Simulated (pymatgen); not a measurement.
# Two forms of CaSiO₃ told apart by their powder lines

CaSiO₃ is shown here in two structures: triclinic P1̄ with a = 6.650 Å, b = 6.697 Å, c = 9.299 Å, α = 69.6°, β = 83.5° and γ = 76.2°, and monoclinic P2₁/c with a = 7.066 Å, b = 7.320 Å, c = 15.426 Å and β = 95.4°. Both patterns are computed, not measured: kinematic X-ray intensities for Cu Kα radiation (1.5418 Å) from 1° to 20°, with B factors of 0.6 to 0.7 Å² and neutral spherical atoms. Lines under 2 % of the strongest are left out.

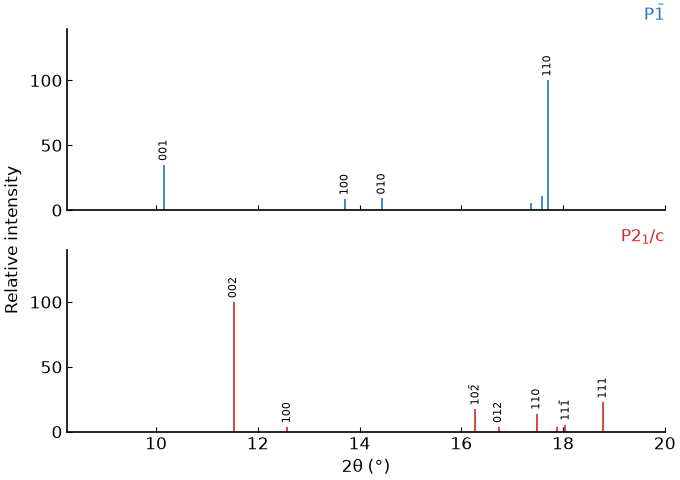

A line at 10.16° (35 %) points to P1̄: P2₁/c has none within 0.6° of it. A line at 11.52° (100 %) points to P2₁/c: P1̄ has none within 0.6° of it. The P1̄ form takes 12.6 Å³ an atom, the P2₁/c form 13.2 Å³. The simulation doesn't tell which of the two is stable.

Measured cost of the runs behind these results (pymatgen, X-ray powder pattern, CaSiO3): 2 runs, 1.3 s each, on 1 thread of Arm Neoverse V2, shared host.
